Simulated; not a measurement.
# CdS: energies, forces and stress near the listed structure

A set of self-consistent runs on CdS under random distortions, further strains and shifts, to map its energy surface near the listed cell.

The COD entry's cell or inner coordinates are ideal or old and differ from later refinements, so a difference from it is no clean test against experiment.

Program: an electronic-structure code. Level of theory: DFT PBEsol, scalar-relativistic, plane waves, PAW. These are calculated values, not measurements.

1 further run of the same task is left out (set aside as unsound or not needed).

## (1) The system as given

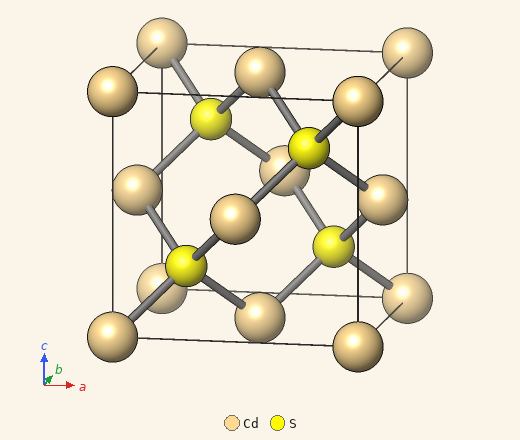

The starting structure, seen slightly off an axis (cadmium orange, sulfur yellow). Atoms on the faces are drawn again on the opposite ones. The cell drawn here is the conventional one.

Structure file:

```cif
data_structure
_symmetry_space_group_name_H-M 'P 1'
_symmetry_Int_Tables_number 1
_cell_length_a 4.1154
_cell_length_b 4.1154
_cell_length_c 4.1154
_cell_angle_alpha 60.000
_cell_angle_beta 60.000
_cell_angle_gamma 60.000
_cell_volume 49.28
loop_
_atom_site_label
_atom_site_type_symbol
_atom_site_fract_x
_atom_site_fract_y
_atom_site_fract_z
_atom_site_occupancy
Cd1 Cd 0.00000 0.00000 0.00000 1
S1 S 0.75000 0.75000 0.75000 1
```

The structure comes from the Crystallography Open Database.

## (2) A random distortion, cell strained

The change: strain xx, yy, zz, yz, xz, xy = -1.4, -0.7, -1.4, -0.1, +0.5, +0.1 %; atoms moved by 0.10 Å root mean square, at most 0.10 Å.

The input, input.yaml:

```yaml
crystal:
  lattice:
    - [0.0162087, 2.8864581, 2.8669611]
    - [2.8831698, -0.0009894, 2.8841592]
    - [2.8702785, 2.8907649, 0.0119019]
  atoms:
    - { symbol: Cd, position: [0.0049054983, -0.0068092784, -0.0225927835] }
    - { symbol: S, position: [0.7450945017, 0.7568092784, 0.7725927835] }
basis:
  ecutwfc: 420
kpoints:
  mp_grid: { grid: [8, 8, 8] }
hamiltonian:
  xc: pbesol
scf:
  occupations: { method: gaussian, width: 0.02 }
output:
  forces: true
  stress: true
  eigenvalues: true
  populations: true
```

Run with:

```bash
> dft run input.yaml --threads 1 --pin off --max-ram 1331MiB --backend cpu --events-out ev --progress --plain --runs-dir out
```

What it wrote, shortened:

```text
Warning: RAYON_NUM_THREADS=1 ignored (pool sized by the plan → 1); use --threads N
[...]
Pseudopotentials: kind: paw
Pseudopotential: Cd, paw, valence charge 20, recommended cutoff 420 eV (normal), Cd.paw
Pseudopotential: S, paw, valence charge 6, recommended cutoff 420 eV (normal), S.paw
Functional definition: PBEsol
[...]
Crystal: 2 atoms, lattice volume = 47.564 Å³
Basis set: ecut = 420 eV, 941 PW (Γ), exchange–correlation on 60×60×60 points (8 copies of the dense FFT grid, shifted against one another)
Bands: 17, of which v1, the nominal top of the filled ones, is band 13 counted from 1 (12 counted from 0)
Symmetry: 1 space group operations
Space group: P1 (ITA 1), of the structure as read, at distance tolerance 3.6e-5 Å
k-points: 260 of 512 (time reversal used)
[...]
SCF iter   1: F=—  HF=-9070.102557 eV  |F-HF|=—  |Δ(HF+E_count)|=         —  Δρ=5.42e-3  dr2=1.83e-2  ethr=1.77e-3  ⟨swp⟩=6.0  Hψ=23123  notcnv=0
[...]
SCF iter   6: F=-9070.097400 eV  HF=-9070.097400 eV  |F-HF|=1.85e-8  |Δ(HF+E_count)|=   1.10e-7  Δρ=6.38e-6  dr2=1.25e-8  ethr=3.85e-10  ⟨swp⟩=5.0  Hψ=19058  notcnv=0
[...]
SCF converged after 6 iterations
Free energy (F): -9070.097400 eV
[...]
E sigma→0 (E₀):  -9070.097400 eV
Fermi energy:    8.006957 eV
[...]
--- Forces (eV/Å), atoms counted from 1 ---
  atom   1  Cd     1.00477594     0.60336107     0.42111767
  atom   2  S     -1.00478131    -0.60336200    -0.42111577
[...]
--- Stress (GPa, compression-positive) ---
        2.966595       1.376569       2.453239
        1.376569       3.613196       4.825058
        2.453239       4.825058       4.102281
  P = ⅓ Tr σ = 3.5607 GPa (35.607 kbar)
--- Band table (eV; the first three rows and the last of 260) ---
  k-point 0: bands = ["-93.9226", "-55.0339", "-55.0244", "-55.0201", "-5.2902", "-0.6789", "-0.5200", "-0.3696", "0.0179", "0.0352", "7.2992", "7.4119", "7.4659", "8.5480", "13.7701", "13.9145", "13.9647"]
[...]
--- Löwdin populations: 2 sites ---
  site symbol       q [e]
     0     Cd     18.7268
     1      S      7.0643
  spilling = 0.008034 (of n_electrons = 26.000000)
```

Wall time 36 s (1 thread of an x86-64 CPU, shared host); peak memory 0.6 GiB.

Site by site:

| atom | Löwdin electrons |
| --- | --- |
| Cd1 | 18.73 |
| S2 | 7.06 |

The Löwdin counts miss 0.21 of the 26 electrons, which the atomic orbitals do not span, so they are no charges.

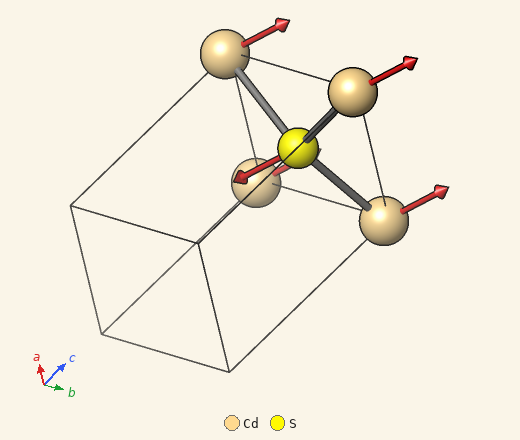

The distorted cell with the forces as red arrows; the longest stands for 1.25 eV/Å.

## (3) A distortion of lower symmetry

What differs from the listed cell: strain xx, yy, zz, yz, xz, xy = +6.6, +6.6, +0.6, +0.0, +0.0, +0.0 %.

The input, input.yaml:

```yaml
crystal:
  lattice:
    - [0.0, 3.1020891, 2.9274891]
    - [3.1020891, 0.0, 2.9274891]
    - [3.1020891, 3.1020891, 0.0]
  atoms:
    - { symbol: Cd, position: [0.0, 0.0, 0.0] }
    - { symbol: S, position: [0.75, 0.75, 0.75] }
basis:
  ecutwfc: 420
kpoints:
  mp_grid: { grid: [8, 8, 8] }
hamiltonian:
  xc: pbesol
scf:
  occupations: { method: gaussian, width: 0.02 }
output:
  forces: true
  stress: true
  eigenvalues: true
```

Run with:

```bash
> dft run input.yaml --threads 1 --pin off --max-ram 1331MiB --backend cpu --events-out ev --progress --plain --runs-dir out
```

What it wrote, shortened:

```text
Warning: RAYON_NUM_THREADS=1 ignored (pool sized by the plan → 1); use --threads N
[...]
[... 4 set-up lines as earlier in the session ...]
[...]
Crystal: 2 atoms, lattice volume = 56.342 Å³
Basis set: ecut = 420 eV, 1097 PW (Γ), exchange–correlation on 60×60×60 points (8 copies of the dense FFT grid, shifted against one another)
Bands: 17, of which v1, the nominal top of the filled ones, is band 13 counted from 1 (12 counted from 0)
Symmetry: 8 space group operations
Space group: I-4m2 (ITA 119), of the structure as read, at distance tolerance 3.8e-5 Å
k-points: 59 of 512 (time reversal used)
[...]
SCF iter   1: F=—  HF=-9070.074028 eV  |F-HF|=—  |Δ(HF+E_count)|=         —  Δρ=5.32e-3  dr2=2.40e-2  ethr=1.77e-3  ⟨swp⟩=5.9  Hψ=5053  notcnv=0
[...]
SCF iter   6: F=-9070.067095 eV  HF=-9070.067095 eV  |F-HF|=7.68e-9  |Δ(HF+E_count)|=   2.52e-7  Δρ=3.43e-6  dr2=4.75e-9  ethr=3.85e-10  ⟨swp⟩=5.0  Hψ=4189  notcnv=0
[...]
SCF converged after 6 iterations
Free energy (F): -9070.067095 eV
[...]
E sigma→0 (E₀):  -9070.067095 eV
Fermi energy:    5.547946 eV
[...]
--- Forces (eV/Å), atoms counted from 1 ---
  atom   1  Cd    -0.00000000     0.00000000     0.00000000
  atom   2  S      0.00000000    -0.00000000     0.00000000
[...]
--- Stress (GPa, compression-positive) ---
       -6.483470      -0.000000      -0.000000
       -0.000000      -6.483470       0.000000
        0.000000       0.000000      -5.116545
  P = ⅓ Tr σ = -6.0278 GPa (-60.278 kbar)
--- Band table (eV; the first three rows and the last of 59) ---
  k-point 0: bands = ["-95.8790", "-56.9886", "-56.9739", "-56.9739", "-6.5335", "-2.2163", "-2.2163", "-2.1907", "-1.8843", "-1.8707", "5.0873", "5.0873", "5.2311", "5.8648", "11.5644", "11.5748", "11.5748"]
[...]
```

It took 4.7 s on 1 thread of an x86-64 CPU, shared host; peak memory 0.47 GiB.

## (4) All points side by side

| step | case | energy (meV/atom) | pressure (GPa) | largest force (eV/Å) | gap on the mesh (eV) |
| --- | --- | --- | --- | --- | --- |
| 2 | a random distortion, cell strained | +0.0 | 3.6 | 1.25 | 1.08 |
| 3 | a distortion of lower symmetry | +15.2 | -6.0 | 0.00 | 0.63 |

Energies are counted from step 2, with the smearing taken to zero. 

What this shows: Among the distorted cells of the listed formula and level the largest force, 1.25 eV/Å, comes in step 2, shared by 2 atoms. Among the distorted cells of the listed formula and level the gap runs from 0.63 eV to 1.08 eV.

The gaps are Kohn-Sham values of a semilocal functional, not quasiparticle or optical gaps. Such gaps usually fall short of the measured ones.
